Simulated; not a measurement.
SnO2: single-point calculation

SnO2 (Amm2, 6 atoms in the cell), computed with DFT r2SCAN, scalar-relativistic, plane waves, PAW, no spin polarisation.

The structure derives from a Materials Project entry. It belongs to a series of runs on one base structure; here: atom 3 (O) moved by (-0.300, +0.000) A along [1 1 0] and z. Figures and captions count atoms from 1; the log counts them from 0 in places.

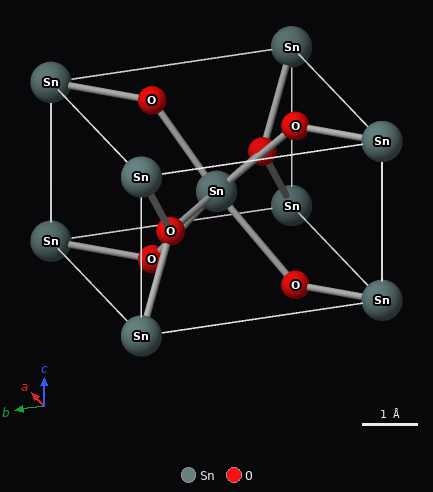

*The structure (ball-and-stick view of the cell of the calculation, seen at an oblique angle). An atom can appear more than once, as a periodic image.*

Near neighbours in the periodic cell (some may lie outside the picture): Sn has 6 O at 1.76 to 2.27 Å; O has 3 Sn at 1.76 to 2.27 Å.

### The input
```yaml
crystal:
  lattice:
    - [4.7598181121, 0.0, 0.0]
    - [0.0, 4.7600576133, 0.0]
    - [0.0, 0.0, 3.2007107582]
  atoms:
    - { symbol: Sn, position: [0.5, 0.5, 0.5] }
    - { symbol: Sn, position: [0.0, 0.0, 0.0] }
    - { symbol: O, position: [0.2612951007, 0.2613932123, 0.0] }
    - { symbol: O, position: [0.8058623571, 0.1940417737, 0.5] }
    - { symbol: O, position: [0.1941376429, 0.8059582263, 0.5] }
    - { symbol: O, position: [0.6941376429, 0.6940417737, 0.0] }
basis:
  ecutwfc: 500
kpoints:
  mp_grid: { grid: [6, 6, 8] }
hamiltonian:
  xc: r2scan
scf:
  occupations: { method: gaussian, width: 0.05 }
output:
  forces: true
  stress: true
  eigenvalues: true
  write_density: true
  write_potential: true
  elf: true
  volumetric_format: npy
```

Launch command:
```bash
dft run input.yaml --threads 2 --pin off --max-ram 5120MiB --backend cpu --events-out ev --progress --plain --runs-dir out
```

### The program's output
```
Engine: dft, x86_64-unknown-linux-gnu
Pseudopotentials: kind: paw
Pseudopotential: Sn, paw, valence charge 14, recommended cutoff 500 eV (meta_gga), Sn.paw
Pseudopotential: O, paw, valence charge 6, recommended cutoff 500 eV (meta_gga), O.paw
Functional definition: r2SCAN
  parameter k0 = 0.174
  parameter k1 = 0.065
  parameter a1 = 4.9479
  exchange = r2scan_x(k0 = k0, k1 = k1, a1 = a1)
  correlation = r2scan_c
Crystal: 6 atoms, lattice volume = 72.519 Å³
Basis set: ecut = 500 eV, 1867 PW (Γ), exchange–correlation on 144×144×96 points (64 copies of the dense FFT grid, shifted against one another)
Bands: 32, of which v1, the nominal top of the filled ones, is band 26 counted from 1 (25 counted from 0)
Symmetry: 2 space group operations
Space group: Pm (ITA 6), of the structure as read, at distance tolerance 4.2e-5 Å
k-points: 100 of 288 (time reversal used)
Non-local potential: Sn, projectors of the file, l = 0: 2, l = 1: 2, l = 2: 2, l = 3: 2
Non-local potential: O, projectors of the file, l = 0: 2, l = 1: 2, l = 2: 1
PAW form: soft (Blöchl's): semilocal exchange-correlation on the pseudo side does not see the compensation charge
PAW frozen core: Sn, regenerated for the run's functional (the file was generated under x = pbe(κ = 0.804, μ = 0.2195149727645171), c = pbe(β = 0.06672455060314922))
PAW frozen core: O, regenerated for the run's functional (the file was generated under x = pbe(κ = 0.804, μ = 0.2195149727645171), c = pbe(β = 0.06672455060314922))
PAW one-centre angular grid: Sn, 590 points (default); XC on 249 of its mesh's 2787 points in the sphere
PAW one-centre angular grid: O, 302 points (default); XC on 160 Gauss nodes
Initial density: superposition of atomic densities (neutral atoms: chi_scale 0, normalization atom), corrected by the library's trained network
Initial wavefunctions: pseudopotential atomic-orbital guess
Functional: x = r2scan, c = r2scan; τ floored in thin density (d = 2e-4 eV/Å³)
SCF iter   1: F=—  HF=-14350.986487 eV  |F-HF|=—  |Δ(HF+E_count)|=         —  Δρ=1.03e-2  dr2=5.91e-2  dr2_τ=2.93e-1  ethr=1.77e-3  ⟨swp⟩=6.1  Hψ=14144  notcnv=0  defer=10
preconditioner: auto → Resta (q_TF=auto, 2.581 Å⁻¹)  ε∞=3.3  [insulator: Δε(μ)=1.501 eV  Ē_g=20.650 eV  σ=0.050 eV  W_gap=1.00  n_scr=18 (ndim 8)  ℏωp=31.4 eV  f_vac=0.027  D(μ)=0.00/eV (n_scr^D=0)  ε∞_Penn≈3.3]
SCF iter   2: F=—  HF=-14351.088520 eV  |F-HF|=—  |Δ(HF+E_count)|=   1.02e-1  Δρ=6.10e-3  dr2=1.50e-2  dr2_τ=1.05e-3  ethr=1.14e-4  ⟨swp⟩=2.0  Hψ=6029  notcnv=0  defer=166
SCF iter   3: F=—  HF=-14351.087640 eV  |F-HF|=—  |Δ(HF+E_count)|=   8.80e-4  Δρ=1.03e-3  dr2=7.15e-4  dr2_τ=1.22e-4  ethr=2.88e-5  ⟨swp⟩=1.0  Hψ=3034  notcnv=0  defer=166
SCF iter   4: F=—  HF=-14351.087687 eV  |F-HF|=—  |Δ(HF+E_count)|=   4.72e-5  Δρ=4.23e-4  dr2=9.83e-5  dr2_τ=1.54e-5  ethr=1.38e-6  ⟨swp⟩=2.0  Hψ=4519  notcnv=0  defer=166
SCF iter   5: F=—  HF=-14351.087681 eV  |F-HF|=—  |Δ(HF+E_count)|=   5.93e-6  Δρ=1.34e-4  dr2=1.11e-5  dr2_τ=1.50e-6  ethr=1.89e-7  ⟨swp⟩=2.0  Hψ=4283  notcnv=0  defer=166
SCF iter   6: F=—  HF=-14351.087683 eV  |F-HF|=—  |Δ(HF+E_count)|=   2.08e-6  Δρ=4.97e-5  dr2=2.01e-6  dr2_τ=1.44e-7  ethr=2.14e-8  ⟨swp⟩=2.0  Hψ=4417  notcnv=0  defer=166
SCF iter   7: F=—  HF=-14351.087683 eV  |F-HF|=—  |Δ(HF+E_count)|=   3.08e-7  Δρ=1.40e-5  dr2=1.32e-7  dr2_τ=1.68e-8  ethr=3.86e-9  ⟨swp⟩=2.0  Hψ=4371  notcnv=0  defer=166
SCF iter   8: F=-14351.087683 eV  HF=-14351.087683 eV  |F-HF|=3.89e-8  |Δ(HF+E_count)|=   1.74e-8  Δρ=9.09e-6  dr2=5.79e-8  dr2_τ=5.31e-9  ethr=1.92e-10  ⟨swp⟩=15.2  Hψ=24632  notcnv=0
SCF 1 converged in 8 iterations: F = -14351.087683 eV  dr2 = 5.79e-8
  greatest PAW one-centre occupation: 0.996 electrons in one spin orbital (limit 2), on the Sn atom at site 1 (counted from 0), in its partial waves of l = 2
SCF converged after 8 iterations
Free energy (F): -14351.087683 eV
Harris-Foulkes:  -14351.087683 eV  (|F-HF|=3.89e-8)
Internal energy: -14351.087683 eV  (E = F + TS)
E sigma→0 (E₀):  -14351.087683 eV
Fermi energy:    9.634153 eV
--- Per-component energies (eV) ---
  E_band       = -166.380295
  E_kinetic    = 1087.686843
  E_local      = -2907.626017  (includes V_loc(G=0)·N_el)
  E_nonlocal   = 132.282877
  E_hartree    = 1511.258329
  E_xc         = -1036.274678
  E_vxc        = -623.277852  (∫ρ·V_xc dr)
  E_paw        = -8986.290891  (= ΣΔE_a)
  E_vpaw       = -917.325138  (= ΣTr[D̂ρ^β])
  E_aug_tail   = 0.004060  (compensation charges beyond the density's cutoff)
  E_vtau       = 39.352871  (kinetic-family band-sum trace: ∫τ·v_τ [+ j·A + Jᵃ·Aᵃ] dr)
  E_ewald      = -4153.471081
  E_core_change = 1.342876  (= ΣΔE_core)
  E_smearing   = -0.000000  (= −TS)
  E_closure    = -0.000000  (closes the sum)
  Σ components = -14351.087683   (vs F -14351.087683, Δ=0.00e0)
--- Forces (eV/Å), atoms counted from 1 ---
  atom   1  Sn    -1.04797353    -1.04792087     0.00000000
  atom   2  Sn    -4.65372495    -4.65530870     0.00000000
  atom   3  O      7.40151244     7.40310889     0.00000000
  atom   4  O     -1.21386978     0.28201141     0.00000000
  atom   5  O      0.28196295    -1.21452477     0.00000000
  atom   6  O     -0.76785640    -0.76731550     0.00000000
  max |Σ_I F_I| component: 5.07e-5 eV/Å
--- Stress (GPa, compression-positive) ---
        8.757238      11.500598       0.000000
       11.500598       8.770673       0.000000
        0.000000       0.000000       2.091575
  P = ⅓ Tr σ = 6.5398 GPa (65.398 kbar)
--- Band table (eV; the first three rows and the last of 100) ---
  k-point 0: bands = ["-13.1586", "-12.3005", "-12.0754", "-12.0405", "-11.8856", "-11.8789", "-11.5859", "-11.3661", "-11.2184", "-11.1637", "-10.7424", "-9.3238", "-9.0693", "-6.6703", "0.5178", "4.4885", "4.9148", "5.0671", "5.6861", "7.0123", "7.3065", "7.7733", "7.8011", "8.0689", "8.0742", "8.9103", "10.3580", "15.8026", "15.8104", "16.1816", "19.6339", "19.6969"]
  k-point 1: bands = ["-13.1063", "-12.3318", "-12.1261", "-12.0581", "-11.8922", "-11.8825", "-11.5690", "-11.5051", "-11.2159", "-11.1803", "-10.6358", "-9.1573", "-8.7793", "-6.8004", "0.5798", "4.6146", "4.9189", "5.0462", "5.7817", "6.1149", "7.1788", "7.2137", "7.2599", "8.0502", "8.1491", "8.7956", "11.2384", "16.1767", "16.4442", "16.6068", "19.0091", "20.1150"]
  k-point 2: bands = ["-12.9704", "-12.4966", "-12.2240", "-12.0060", "-11.9561", "-11.9083", "-11.8763", "-11.3346", "-11.2174", "-11.2098", "-10.2879", "-8.7868", "-8.1846", "-7.1922", "0.7932", "4.5029", "4.7307", "5.0060", "5.3377", "5.9668", "6.2452", "6.4148", "6.6855", "7.9221", "8.0747", "8.4377", "12.6726", "16.4798", "17.8632", "17.8654", "18.5692", "20.4038"]
  k-point 99: bands = ["-12.7726", "-12.7052", "-12.3874", "-12.3541", "-11.9629", "-11.9037", "-11.8619", "-11.2699", "-11.1941", "-11.1511", "-8.9384", "-8.5712", "-8.0271", "-7.5169", "1.0249", "1.1621", "3.8962", "4.0599", "5.7311", "6.4048", "6.7630", "7.1608", "7.7700", "8.1184", "8.1494", "8.2465", "12.9509", "14.2556", "18.5263", "18.9258", "19.9451", "20.2458"]
```

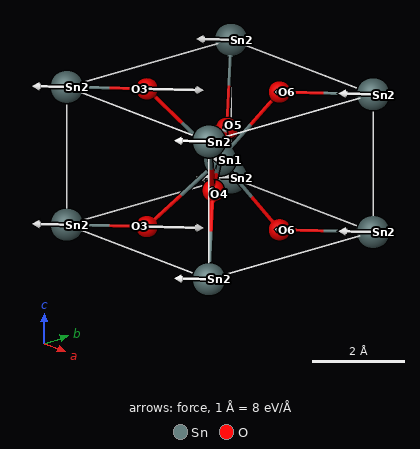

*Forces on the atoms as white arrows (ball-and-stick view of the cell of the calculation, seen at an oblique angle; atoms are numbered from 1 in the order of the input).*

The largest act on O3 (10.47 eV/Å); Sn2 (6.58 eV/Å). The geometry is not a stationary point of this energy.

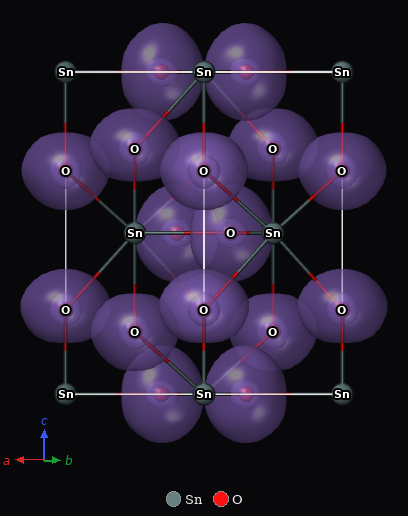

*Isosurface of the ELF at 0.65 (purple), seen along [110]. Core shells and regions of very low density are left out. Sticks mark near contacts. The outline is the cell set on symmetry axes.*

Profiles from the grid: Sn–O (1.76 Å): the ELF is about 0.25 at the midpoint. In a PAW calculation such maps are meaningful between the atoms, not at the nuclei.

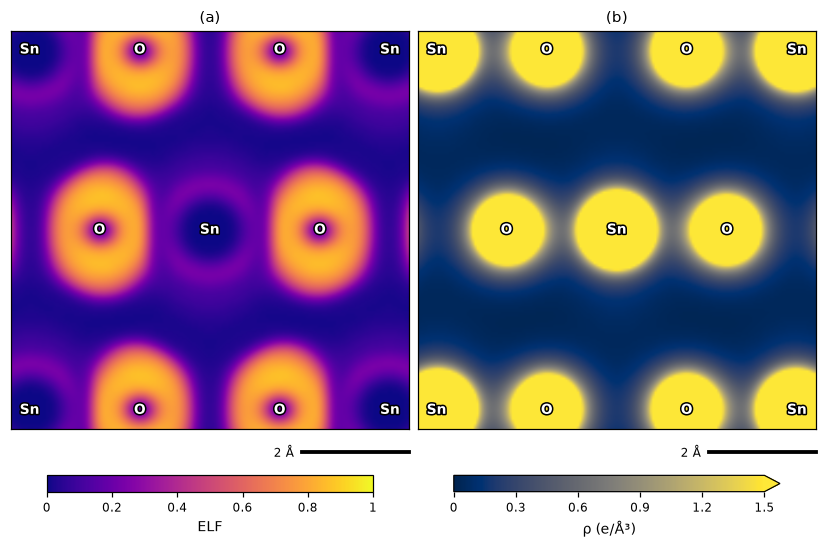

*(a) electron localisation function; (b) valence electron density on the (100) plane of the conventional cell.*

The section cuts through Sn and O sites. Away from the nuclei the density in this plane falls to 0.03 e/Å³ at its lowest.

### Summary

| quantity | value |
| --- | --- |
| outcome | converged |
| space group (tolerance 0.01 Å) | Amm2 (38) |
| electrons treated | 52 |
| free energy | −14351.0877 eV |
| Fermi energy | 9.634 eV |
| gap on the k-point mesh | 1.45 eV |
| pressure | 6.54 GPa |
| largest force (length of the vector) | 10.468 eV/Å |
| hardware | 2 threads of Intel Xeon @ 2.50GHz (Skylake/Cascade Lake), 189 GiB of memory available, shared host |
| wall time | 49 s (CPU time 94 s) |
| peak memory | 0.6 GiB |
